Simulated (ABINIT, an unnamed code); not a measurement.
## SrGaSiH (P3m1): one start, several treatments of the self-energy

Wanted: the gap of SrGaSiH (P3m1) under several approximations, with cost.

Method: LDA and many-body steps on it, plane waves, in ABINIT 10.8.3.

### Step 1. Starting point

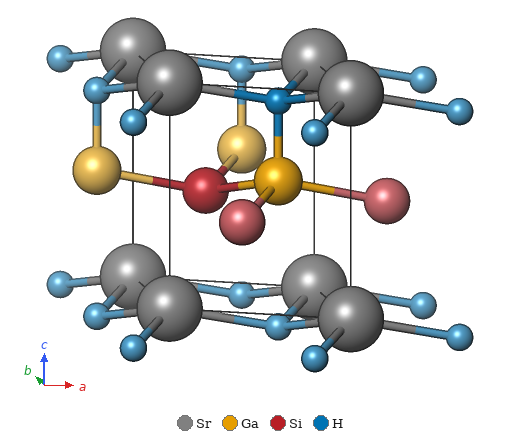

The starting structure, seen slightly off an axis (strontium grey, gallium orange, silicon red, hydrogen blue). Some periodic images of atoms are drawn too.

The cell and positions come from the Crystallography Open Database and are kept as given unless a step says otherwise.

### Step 2. Empty states on the mesh, 3×3×2 mesh, 155 bands

This step: ABINIT 10.8.3; DFT, LDA, plane waves, norm-conserving pseudopotentials.

The sums over transitions need many empty states on a uniform mesh; this step solves for them.

The input, run.abi:

```
acell 3*1.0 Angstrom
rprim 
  4.188100000006 -0.000000000001 0.000000000000
  -2.094050000002 3.627000993595 0.000000000000
  0.000000000000 0.000000000000 5.002500000000
ntypat 4
znucl 38 31 14 1
natom 4
typat 1 2 3 4
xred 
  0.000000000000 0.000000000000 0.000000000000
  0.666666666667 0.333333333333 0.549400000000
  0.333333333333 0.666666666667 0.444400000000
  0.666666666667 0.333333333333 0.903100000000
pp_dirpath "pseudos"
pseudos "Sr.upf, Ga.upf, Si.upf, H.upf"
ecut 45
ngkpt 3 3 2
nshiftk 1
shiftk 0 0 0
kptopt 1
chksymbreak 0
iscf -2
irdden 1
istwfk *1
nband 155
nbdbuf 14
tolwfr 1e-09
nstep 60
prtvol 0
indata_prefix "in"
outdata_prefix "out"
tmpdata_prefix "tmp"
```

Command:

```sh
> OMP_NUM_THREADS=1 mpirun -n 4 abinit run.abi > log
```

Numbers of over 12 decimals in the logs are rounded to 6 here.

Log:

```text
.Version 10.8.3 of ABINIT. v10.8.2 released Aug 2026.

 Symmetries : space group P3 m 1 (#156); Bravais hP (primitive hexag.)
[... echo of the input left out ...]
== DATASET  1 ==================================================================
-   mpi_nproc: 4, omp_nthreads: 1 (-1 if OMP is not activated)

--- !DatasetInfo
iteration_state: {dtset: 1, }
dimensions: {natom: 4, nkpt: 6, mband: 155, nsppol: 1, nspinor: 1, nspden: 1, mpw: 7415, }
cutoff_energies: {ecut:  45.0, pawecutdg:  -1.0, }
[...]
2.83396    2.84704    2.84704    2.85282    2.87678    2.88406    2.88406    2.88480
   2.88480    2.91336    2.92938    2.92938    2.96370    2.96370    2.97149    2.98690
   2.98830    3.00120    3.00352
 prteigrs : prtvol=0 or 1, do not print more k-points.

== END DATASET(S) ==============================================================
================================================================================

 -outvars: echo values of variables after computation  --------
            nband         155
             nkpt           6
          spgroup         156
 [... the other variables as echoed above ...]

 Calculation completed.
```

Elapsed: 87 s, on 4 MPI ranks of Arm Neoverse V1, shared host; peak memory 0.43 GiB.

This step gave:

```yaml
gap: 0.6675 eV
k_of_the_valence_top: 0, 0, 0.5
k_of_the_conduction_bottom: 0.3333, 0.3333, 0
least_direct_gap: 0.8800 eV
k_points_computed: 6
lowest_point_of_the_top_converged_band_above_the_valence_top: 67.5327 eV
```

On this mesh the gap is 0.667 eV.

The density comes from a self-consistent run that is not shown.

### Step 3. Screening, 3×3×2 mesh, 68 bands, screening to 114.3 eV

The RPA dielectric matrix is built and inverted for each q.

This step: RPA screening on LDA, plane waves, norm-conserving pseudopotentials.

run.abi, as its differences from that of step 2:

```diff
@@ -22,10 +22,11 @@
 chksymbreak 0
-iscf -2
-irdden 1
 istwfk *1
-nband 155
-nbdbuf 14
-tolwfr 1e-09
-nstep 60
-prtvol 0
+occopt 1
+irdwfk 1
+optdriver 3
+nband 68
+ecuteps 4.2
+inclvkb 2
+awtr 1
+symchi 1
 indata_prefix "in"
```

Log:

```text
.Version 10.8.3 of ABINIT. v10.8.2 released Aug 2026.

 Symmetries : space group P3 m 1 (#156); Bravais hP (primitive hexag.)
[... echo of the input left out ...]
== DATASET  1 ==================================================================
-   mpi_nproc: 4, omp_nthreads: 1 (-1 if OMP is not activated)

--- !DatasetInfo
iteration_state: {dtset: 1, }
dimensions: {natom: 4, nkpt: 6, mband: 68, nsppol: 1, nspinor: 1, nspden: 1, mpw: 7415, }
cutoff_energies: {ecut:  45.0, pawecutdg:  -1.0, }
electrons: {nelect:   3.60000000E+01, charge:   0.00000000E+00, occopt:   1.00000000E+00, tsmear:   1.00000000E-02, }

 SCREENING: Calculation of the susceptibility and dielectric matrices

 Based on a program developped by R.W. Godby, V. Olevano, G. Onida, and L. Reining.
 Incorporated in ABINIT by V. Olevano, G.-M. Rignanese, and M. Torrent.
.Using double precision arithmetic ; gwpc =  8

[... cell and pseudopotentials left out ...]
--------------------------------------------------------------------------------

 ==== K-mesh for the wavefunctions ====
 Number of points in the irreducible wedge :     6
[... list of points left out ...]
 Together with  6 symmetry operations and time-reversal symmetry
 yields    18 points in the full Brillouin Zone.

 ==== Q-mesh for the screening function ====
 Number of points in the irreducible wedge :     6
[... list of points left out ...]
 Together with  6 symmetry operations and time-reversal symmetry
 yields    18 points in the full Brillouin Zone.

 setmesh: FFT mesh size selected  =    27x   27x   40
          total number of points  =        29160

 vcoul_init : cutoff-mode = AUXILIARY_FUNCTION
 q-points for optical limit:   1
     1)      0.000010    0.000020    0.000030

- screening: taking advantage of time-reversal symmetry
- Maximum band index for partially occupied states nbvw = 18
- Remaining bands to be divided among processors   nbcw = 50
- Number of bands treated by each node ~12

 Number of electrons calculated from density =   36.0000; Expected =   36.0000
 average of density, n =  0.070203
 r_s =    1.5038
 omega_plasma =   25.5583 [eV]

 calculating chi0 at frequencies [eV] :
  1    0.000000E+00    0.000000E+00
  2    0.000000E+00    2.555834E+01

--------------------------------------------------------------------------------
  q-point number  1        q = ( 0.000000, 0.000000, 0.000000) [r.l.u.]
--------------------------------------------------------------------------------
[... chi0 elements left out ...]
 For q-point:  0.000010 0.000020 0.000030
  dielectric constant =  41.3595
  dielectric constant without local fields =  45.8927

  Average fulfillment of the sum rule on Im[epsilon] for q-point    1 :     39.13  [%]
[... wings left out ...]
  q-point number  2        q = ( 0.333333, 0.000000, 0.000000) [r.l.u.]
--------------------------------------------------------------------------------
[... chi0 elements left out ...]
  Average fulfillment of the sum rule on Im[epsilon] for q-point    2 :     44.89  [%]

 [... 4 further q-points ...]
```

Wall time 17 s (4 MPI ranks); peak memory 0.83 GiB.

This step gave:

```yaml
eps_infinity_with_local_fields_on_this_mesh_along_the_program_s_q_direction: 41.36
the_same_without_local_fields: 45.89
plasma_frequency: 25.56 eV
plane_waves_in_the_screening_matrix: 225
```

Local fields lower ε∞ by 10 %. On a Γ-centred mesh this coarse the value itself is usually too large, while a short band sum pulls it down.

### Step 4. G0W0, Godby-Needs plasmon pole

The self-energy is evaluated for the states that the input lists, and the levels follow from it, in one-shot runs by the linearised quasiparticle equation.

This step: G0W0 on LDA, plane waves, norm-conserving pseudopotentials.

run.abi, as its differences from that of step 3:

```diff
@@ -25,8 +25,19 @@
 irdwfk 1
-optdriver 3
+optdriver 4
 nband 68
+gwcalctyp 0
+ecutsigx 45
+symsigma 1
+nkptgw 3
+kptgw 
+  0.0000000000 0.0000000000 0.5000000000
+  0.3333333333 0.3333333333 0.0000000000
+  0.0000000000 0.0000000000 0.0000000000
+bdgw 
+  16 21
+  17 20
+  17 21
 ecuteps 4.2
-inclvkb 2
-awtr 1
-symchi 1
+irdscr 1
+ppmodel 1
 indata_prefix "in"
```

Log:

```text
.Version 10.8.3 of ABINIT. v10.8.2 released Aug 2026.

 Symmetries : space group P3 m 1 (#156); Bravais hP (primitive hexag.)
[... echo of the input left out ...]
== DATASET  1 ==================================================================
-   mpi_nproc: 4, omp_nthreads: 1 (-1 if OMP is not activated)

--- !DatasetInfo
iteration_state: {dtset: 1, }
dimensions: {natom: 4, nkpt: 6, mband: 68, nsppol: 1, nspinor: 1, nspden: 1, mpw: 7415, }
cutoff_energies: {ecut:  45.0, pawecutdg:  -1.0, }
electrons: {nelect:   3.60000000E+01, charge:   0.00000000E+00, occopt:   1.00000000E+00, tsmear:   1.00000000E-02, }

 SIGMA: Calculation of the GW corrections

 Based on a program developped by R.W. Godby, V. Olevano, G. Onida, and L. Reining.
 Incorporated in ABINIT by V. Olevano, G.-M. Rignanese, and M. Torrent.
.Using double precision arithmetic ; gwpc =  8

[... cell and pseudopotentials left out ...]
--------------------------------------------------------------------------------

 ==== K-mesh for the wavefunctions ====
 Number of points in the irreducible wedge :     6
[... list of points left out ...]
 Together with  6 symmetry operations and time-reversal symmetry
 yields    18 points in the full Brillouin Zone.

 ==== Q-mesh for screening function ====
 Number of points in the irreducible wedge :     6
[... list of points left out ...]
 Together with  6 symmetry operations and time-reversal symmetry
 yields    18 points in the full Brillouin Zone.

 vcoul_init : cutoff-mode = AUXILIARY_FUNCTION
 q-points for optical limit:   1
     1)      0.000010    0.000020    0.000030
 setmesh: FFT mesh size selected  =    45x   45x   60
          total number of points  =       121500

 Number of electrons calculated from density =   36.0000; Expected =   36.0000
 average of density, n =  0.070203
 r_s =    1.5038
 omega_plasma =   25.5583 [eV]

 === KS Band Gaps ===
  >>>> For spin  1
   Minimum direct gap =   0.8800 [eV], located at k-point      :   0.0000  0.0000  0.5000
   Fundamental gap    =   0.6674 [eV], Top of valence bands at :   0.0000  0.0000  0.5000
                                       Bottom of conduction at :   0.3333  0.3333  0.0000
 SIGMA fundamental parameters:
 PLASMON POLE MODEL  1
 number of plane-waves for SigmaX                 7415
 number of plane-waves for SigmaC and W            225
 number of plane-waves for wavefunctions          7415
 number of bands                                    68
 number of independent spin polarizations            1
 number of spinorial components                      1
 number of k-points in IBZ                           6
 number of q-points in IBZ                           6
 number of symmetry operations                       6
 number of k-points in BZ                           18
 number of q-points in BZ                           18
 number of frequencies for dSigma/dE                 9
 frequency step for dSigma/dE [eV]                0.25
 number of omega for Sigma on real axis              0
 max omega for Sigma on real axis  [eV]           0.00
 zcut for avoiding poles [eV]                     0.10

 EPSILON^-1 parameters (SCR file):
 dimension of the eps^-1 matrix on file            225
 dimension of the eps^-1 matrix used               225
 number of plane-waves for wavefunctions          7415
 number of bands                                    68
 number of q-points in IBZ                           6
 number of frequencies                               2
 number of real frequencies                          1
 number of imag frequencies                          1

 matrix elements of self-energy operator (all in [eV])

 Perturbative Calculation

--- !SelfEnergy_ee
iteration_state: {dtset: 1, }
kpoint     : [   0.000,    0.000,    0.500, ]
spin       : 1
KS_gap     :    0.880
QP_gap     :    1.731
Delta_QP_KS:    0.851
data: !SigmaeeData |
     Band     E0 <VxcDFT>   SigX SigC(E0)      Z dSigC/dE  Sig(E)    E-E0       E
       16   5.890 -11.718 -13.136   1.445   0.776  -0.289 -11.697   0.021   5.911
       17   5.890 -11.718 -13.136   1.445   0.776  -0.289 -11.697   0.021   5.911
       18   6.154 -10.795 -12.022   1.115   0.775  -0.290 -10.881  -0.086   6.067
       19   7.034 -12.260  -7.595  -3.682   0.777  -0.286 -11.496   0.764   7.798
       20   7.826 -10.740  -6.174  -3.655   0.790  -0.266 -10.021   0.719   8.545
       21   7.826 -10.740  -6.174  -3.655   0.790  -0.266 -10.021   0.719   8.545

--- !SelfEnergy_ee
iteration_state: {dtset: 1, }
kpoint     : [   0.333,    0.333,    0.000, ]
spin       : 1
KS_gap     :    1.565
QP_gap     :    2.155
Delta_QP_KS:    0.589
data: !SigmaeeData |
     Band     E0 <VxcDFT>   SigX SigC(E0)      Z dSigC/dE  Sig(E)    E-E0       E
[...]
--- !SelfEnergy_ee
iteration_state: {dtset: 1, }
kpoint     : [   0.000,    0.000,    0.000, ]
spin       : 1
KS_gap     :    1.462
QP_gap     :    2.003
Delta_QP_KS:    0.541
data: !SigmaeeData |
     Band     E0 <VxcDFT>   SigX SigC(E0)      Z dSigC/dE  Sig(E)    E-E0       E
[...]
19   6.905 -11.241  -6.919  -3.544   0.779  -0.283 -10.635   0.606   7.511
       20   9.244 -10.669  -6.003  -3.960   0.778  -0.285 -10.119   0.549   9.794
       21   9.244 -10.669  -6.003  -3.960   0.778  -0.285 -10.119   0.549   9.794

== END DATASET(S) ==============================================================
================================================================================

 -outvars: echo values of variables after computation  --------
           etotal      0.0000000000E+00
            nband          68
             nkpt           6
          spgroup         156
 [... the other variables as echoed above ...]

 Calculation completed.
```

It took 9.4 s on 4 MPI ranks; peak memory 0.66 GiB; 37 s of CPU time.

Numbers from this step:

* G0W0 gap on the points computed: 1.299 eV
* starting gap on the mesh: 0.6675 eV
* k of the valence top: 0, 0, 0.5
* k of the conduction bottom: 0.3333, 0.3333, 0
* Z at the valence top: 0.775
* Z at the conduction bottom: 0.793
* least direct G0W0 gap on the computed points: 1.731 eV

The gap on the mesh goes from 0.67 eV to 1.30 eV, a correction of +0.63 eV.

### Step 5. G0W0, Engel-Farid plasmon pole

run.abi, as its differences from that of step 4:

```diff
@@ -41,3 +41,3 @@
 irdscr 1
-ppmodel 1
+ppmodel 4
 indata_prefix "in"
```

Log:

```text
.Version 10.8.3 of ABINIT. v10.8.2 released Aug 2026.

 Symmetries : space group P3 m 1 (#156); Bravais hP (primitive hexag.)
[... echo of the input left out ...]
== DATASET  1 ==================================================================
-   mpi_nproc: 4, omp_nthreads: 1 (-1 if OMP is not activated)

--- !DatasetInfo
iteration_state: {dtset: 1, }
dimensions: {natom: 4, nkpt: 6, mband: 68, nsppol: 1, nspinor: 1, nspden: 1, mpw: 7415, }
cutoff_energies: {ecut:  45.0, pawecutdg:  -1.0, }
electrons: {nelect:   3.60000000E+01, charge:   0.00000000E+00, occopt:   1.00000000E+00, tsmear:   1.00000000E-02, }

 SIGMA: Calculation of the GW corrections

 Based on a program developped by R.W. Godby, V. Olevano, G. Onida, and L. Reining.
 Incorporated in ABINIT by V. Olevano, G.-M. Rignanese, and M. Torrent.
.Using double precision arithmetic ; gwpc =  8

[... cell and pseudopotentials left out ...]
--------------------------------------------------------------------------------

 ==== K-mesh for the wavefunctions ====
 Number of points in the irreducible wedge :     6
[... list of points left out ...]
 Together with  6 symmetry operations and time-reversal symmetry
 yields    18 points in the full Brillouin Zone.

 ==== Q-mesh for screening function ====
 Number of points in the irreducible wedge :     6
[... list of points left out ...]
 Together with  6 symmetry operations and time-reversal symmetry
 yields    18 points in the full Brillouin Zone.

 vcoul_init : cutoff-mode = AUXILIARY_FUNCTION
 q-points for optical limit:   1
     1)      0.000010    0.000020    0.000030
 setmesh: FFT mesh size selected  =    45x   45x   60
          total number of points  =       121500

 Number of electrons calculated from density =   36.0000; Expected =   36.0000
[...]
number of plane-waves for wavefunctions          7415
 number of bands                                    68
 number of q-points in IBZ                           6
 number of frequencies                               2
 number of real frequencies                          1
 number of imag frequencies                          1

 matrix elements of self-energy operator (all in [eV])

 Perturbative Calculation

--- !SelfEnergy_ee
iteration_state: {dtset: 1, }
kpoint     : [   0.000,    0.000,    0.500, ]
spin       : 1
KS_gap     :    0.880
QP_gap     :    1.654
Delta_QP_KS:    0.774
data: !SigmaeeData |
     Band     E0 <VxcDFT>   SigX SigC(E0)      Z dSigC/dE  Sig(E)    E-E0       E
       16   5.890 -11.718 -13.136   1.316   0.783  -0.277 -11.798  -0.080   5.811
       17   5.890 -11.718 -13.136   1.316   0.783  -0.277 -11.798  -0.080   5.811
       18   6.154 -10.795 -12.022   1.045   0.777  -0.286 -10.937  -0.142   6.012
[...]
--- !SelfEnergy_ee
iteration_state: {dtset: 1, }
kpoint     : [   0.333,    0.333,    0.000, ]
spin       : 1
KS_gap     :    1.565
QP_gap     :    2.155
Delta_QP_KS:    0.589
data: !SigmaeeData |
     Band     E0 <VxcDFT>   SigX SigC(E0)      Z dSigC/dE  Sig(E)    E-E0       E
[...]
--- !SelfEnergy_ee
iteration_state: {dtset: 1, }
kpoint     : [   0.000,    0.000,    0.000, ]
spin       : 1
KS_gap     :    1.462
QP_gap     :    1.981
Delta_QP_KS:    0.519
data: !SigmaeeData |
     Band     E0 <VxcDFT>   SigX SigC(E0)      Z dSigC/dE  Sig(E)    E-E0       E
[...]
20   9.244 -10.669  -6.003  -4.056   0.786  -0.273 -10.190   0.479   9.723
       21   9.244 -10.669  -6.003  -4.056   0.786  -0.273 -10.190   0.479   9.723

== END DATASET(S) ==============================================================
================================================================================

 -outvars: echo values of variables after computation  --------
           etotal      0.0000000000E+00
            nband          68
             nkpt           6
          spgroup         156
 [... the other variables as echoed above ...]

 Calculation completed.
```

Wall time 6.8 s (4 MPI ranks); peak memory 0.63 GiB; 27 s of CPU time.

This step gave:

```
G0W0 gap on the points computed              : 1.284 eV
starting gap on the mesh                     : 0.6675 eV
k of the valence top                         : 0, 0, 0.5
k of the conduction bottom                   : 0.3333, 0.3333, 0
Z at the valence top                         : 0.777
Z at the conduction bottom                   : 0.796
least direct G0W0 gap on the computed points : 1.654 eV
```

Against G0W0 in ABINIT (3×3×2 mesh, 68 bands, screening to 114.3 eV, Godby-Needs plasmon pole), the gap moves by −0.015 eV.

(Continued in part 2 of 2.)

[Paths, hosts, dates, memory and timing lines, banners, echoed tables and standing remarks are left out of the program output.]

[Logs are printed without paths, hosts, clocks, repeated set-up lines and the standing remarks that a program may print on its own settings, such as how far it seeks lower states.]

[Runs of the session that timed out or met a known fault of the program may be left out.]

[Hosts, paths, dates, database ids (printed as entryN), source tags and the programs' standing remarks are cut or masked in the printed files.]

[G0W0 gaps are taken among the corrected bands and points alone; a level outside them can change the order at an edge.]

[Where the unnamed code stands beside ABINIT at settings called matched, ABINIT's density can come from a denser mesh and the files from another edition; pairs whose starting gaps differed by over 0.03 eV were left out, so agreement reads better than it is.]
